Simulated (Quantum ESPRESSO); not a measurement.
# Dielectric function and optical constants of BeSe, part 3 of 3

Aim: the dielectric function of BeSe, and the optical constants that follow from it. The cell comes from an older database entry, whose edges can differ from later determinations, mostly by under a per cent.

Quantum ESPRESSO 7.5; DFT, PBE, plane waves with norm-conserving potentials (PseudoDojo), scalar-relativistic, independent-particle optical response without local fields and without the non-local commutator.

So far. Step 2 (Ground state): There is a gap, 2.54 eV on this mesh (points off the mesh can give less), so no carriers' term is needed.

The database entry behind the starting cell differs from later determinations by our own check (about 1.3 % short), so it need not match the best structure at ambient conditions.

### Step 5. Dielectric function

With the density converged, the vertical transitions are summed over the zone.

This step: DFT, PBE, plane waves with norm-conserving potentials (PseudoDojo), scalar-relativistic, independent-particle optical response without local fields and without the non-local commutator (Quantum ESPRESSO 7.5).

epsilon.in reads:

```
&inputpp
  prefix = 'x'
  outdir = './tmp'
  calculation = 'eps'
/
&energy_grid
  smeartype = 'gauss'
  intersmear = 0.3
  wmin = 0.0
  wmax = 22
  nw = 500
/
```

Run with:

```
mpirun -n 4 epsilon.x -nk 4 -in epsilon.in
```

Log:

```text
[banner, memory and clock lines left out]

     Broadcasting variables...

     IMPORTANT: XC functional enforced from input :
     Exchange-correlation= PBE
                           (   1   4   3   4   0   0   0)
     Any further DFT definition will be discarded

     G-vector sticks info

     Fermi energy [eV] is:  8.13306
     The system is a dielectric...
     metallic system: redefining wmin =     0.000000

     Performing eps calculation...

     xx,yy,zz plasmon frequences [eV] are:    16.970867341   16.970867245   16.970867240
```

Wall time 2.5 s (4 MPI ranks of Arm Neoverse V1, shared host); peak memory 0.05 GiB.

This step gave:

| Quantity | Value |
| --- | --- |
| electronic dielectric constant ε∞, mean over x, y and z (by symmetry where fewer were run) | 6.081 |
| main peak of Im epsilon, first axis | 6.258 eV |

Some rows of epsi_x.dat:

```text
# energy grid [eV]     epsi_x  epsi_y  epsi_z
#
    0.176352705    0.005996004    0.005996004    0.005996004
    1.234468938    0.045375387    0.045375386    0.045375386
    2.292585170    0.104363781    0.104363780    0.104363780
    3.350701403    0.232646984    0.232646982    0.232646982
    4.408817635    0.814796891    0.814796888    0.814796888
    5.466933868    9.418333654    9.418333650    9.418333650
    6.525050100   14.483895035   14.483895030   14.483895031
    7.583166333    8.805105108    8.805105102    8.805105102
    8.641282565    5.350455120    5.350455113    5.350455113
    9.699398798    2.760949943    2.760949935    2.760949935
   10.757515030    2.144796526    2.144796517    2.144796517
   11.815631263    1.667251520    1.667251510    1.667251510
   12.873747495    1.274218095    1.274218082    1.274218082
   13.931863727    0.770444916    0.770444902    0.770444902
   14.989979960    0.717253200    0.717253183    0.717253183
   16.048096192    0.520393138    0.520393119    0.520393118
   17.106212425    0.399078324    0.399078302    0.399078301
   18.164328657    0.352511107    0.352511080    0.352511079
   19.222444890    0.391099064    0.391099032    0.391099030
   20.280561122    0.213204075    0.213204036    0.213204034
   21.338677355    0.172061901    0.172061855    0.172061851
```

The Im ε, any direction has structure finer than the step of the table below, so its rows give means over 2 eV, whole bins alone (the curve runs from 0 to 22 eV). Peaks (eV: height): 6.3: 19.5.

Values under the direct gap are tails of Lorentzian lines. Table of Im ε, any direction by photon energy; means over each step:

```tsv
photon energy (eV)	Im ε, any direction
2	0.0911
4	0.868
6	13.2
8	7.75
10	2.78
12	1.56
14	0.882
16	0.530
18	0.393
20	0.274
```

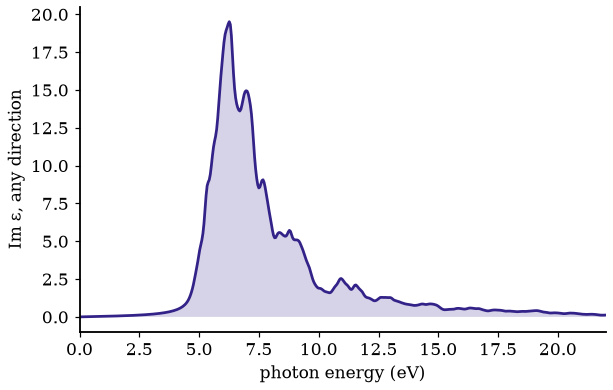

Im ε, any direction, plotted against photon energy.

The Re ε, any direction by photon energy:

```tsv
photon energy (eV)	Re ε, any direction
0	6.08
2	6.58
4	9.25
6	11.1
8	-4.69
10	-2.89
12	-1.71
14	-0.784
16	-0.358
18	-0.119
20	0.0335
22	0.243
```

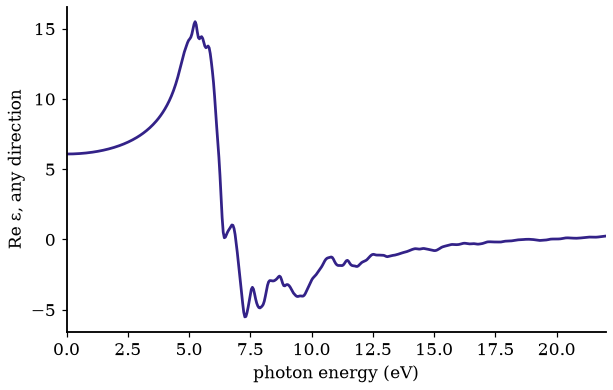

Re ε, any direction, plotted against photon energy.

The reflectivity at normal incidence, any direction has structure finer than the step of the table below, so its rows give means over 1 eV, whole bins alone (the curve runs from 0 to 22 eV). Peaks (eV: height): 7.3: 56.7, 9.8: 64.3, 11.9: 54.9, 13.5: 48.9, 15.2: 52.7, 17.0: 38.6, 19.6: 29.1.

Reflectivity at normal incidence, any direction against photon energy; means over each step:

```tsv
photon energy (eV)	reflectivity at normal incidence, any direction (%)
1	18.3
2	19.3
3	21.5
4	25.8
5	34.9
6	45.8
7	51.0
8	51.7
9	50.7
10	59.4
11	43.1
12	50.4
13	45.2
14	44.3
15	45.0
16	35.9
17	34.2
18	29.9
19	24.3
20	24.0
21	18.7
```

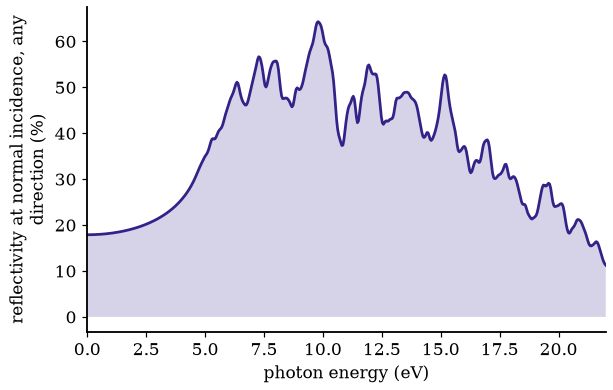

Reflectivity at normal incidence, any direction against photon energy.

Table of refractive index n and extinction k by photon energy:

```tsv
photon energy (eV)	n	k
0	2.47	0
2	2.57	0.0165
4	3.04	0.0728
6	3.99	2.20
8	1.26	2.51
10	0.533	1.78
12	0.466	1.39
14	0.392	0.968
16	0.376	0.707
18	0.375	0.510
20	0.384	0.337
22	0.507	0.120
```

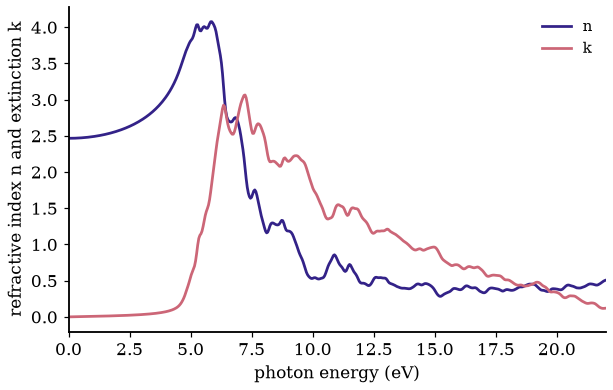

Refractive index n and extinction k against photon energy.

The loss function −Im 1/ε at q → 0, any direction has structure finer than the step of the table below, so its rows give means over 2 eV, whole bins alone (the curve runs from 0 to 22 eV). Peaks (eV: height): 20.2: 4.27, 20.9: 4.08.

Values under the direct gap are tails of Lorentzian lines. The loss function −Im 1/ε at q → 0, any direction by energy loss; means over each step:

```tsv
energy loss (eV)	loss function −Im 1/ε at q → 0, any direction
2	0.00198
4	0.00670
6	0.0457
8	0.111
10	0.199
12	0.340
14	0.597
16	1.22
18	2.35
20	3.49
```

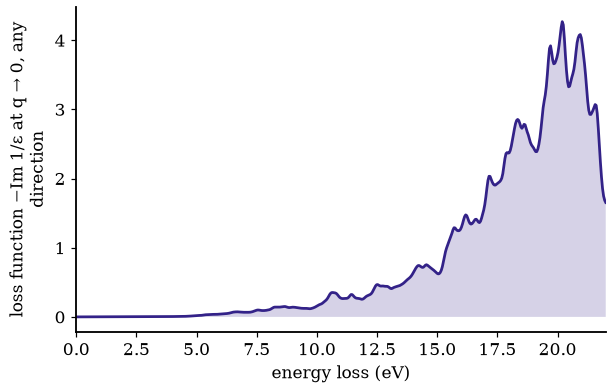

Loss function −Im 1/ε at q → 0, any direction, plotted against energy loss.

Optical constants at common wavelengths, from n + ik = √ε:

```tsv
wavelength (nm)	n	k	R (%)	1/α
1550	2.48	0.006	18.1	22 µm
1064	2.50	0.008	18.3	10.0 µm
800	2.52	0.012	18.7	5.4 µm
365	2.82	0.043	22.7	677 nm
308	3.05	0.075	25.7	328 nm
248	3.81	0.552	35.0	36 nm
193	2.89	2.849	50.3	5.4 nm
```

Below the direct gap, k and the depth come from the tails of the Lorentzian lines, not from transitions.

Rows near the edge hang on the gap, which this functional as a rule makes too small, and phonon-assisted absorption is left out.

### Step 6. Results

```
electronic dielectric constant ε∞, mean over x, y and z (by symmetry where fewer were run) (independent particles) : 6.08
main peak of Im epsilon, first axis                                                                                : 6.26 eV
```

**Reading.** At this level (PBE, independent particles) BeSe has ε∞ = 6.08 and n = 2.48 at 1550 nm, and Im ε peaks at 6.3 eV. Distinct maxima of Im ε, read by a parabola through the highest points, lie at 6.26 eV (20), 6.97 eV (15) and 10.93 eV (2.5). Excitons and phonon-assisted transitions are missing, and so are local fields; PBE gaps are as a rule too small, which pulls the onset down and ε∞ up. epsilon.x leaves out the commutator of the non-local potential, so its intensities are off, as a rule too high. The sum runs over mesh points, so small or evenly spaced maxima can still be ripples of the mesh.

[Machine, clock, banner and «Message from routine» lines are left out of the logs.]

[Logs are printed without paths, hosts, clocks, repeated set-up lines and the standing remarks that a program may print on its own settings, such as how far it seeks lower states.]

[Hosts, paths, dates, database ids (printed as entryN), source tags and the programs' standing remarks are cut or masked in the printed files.]
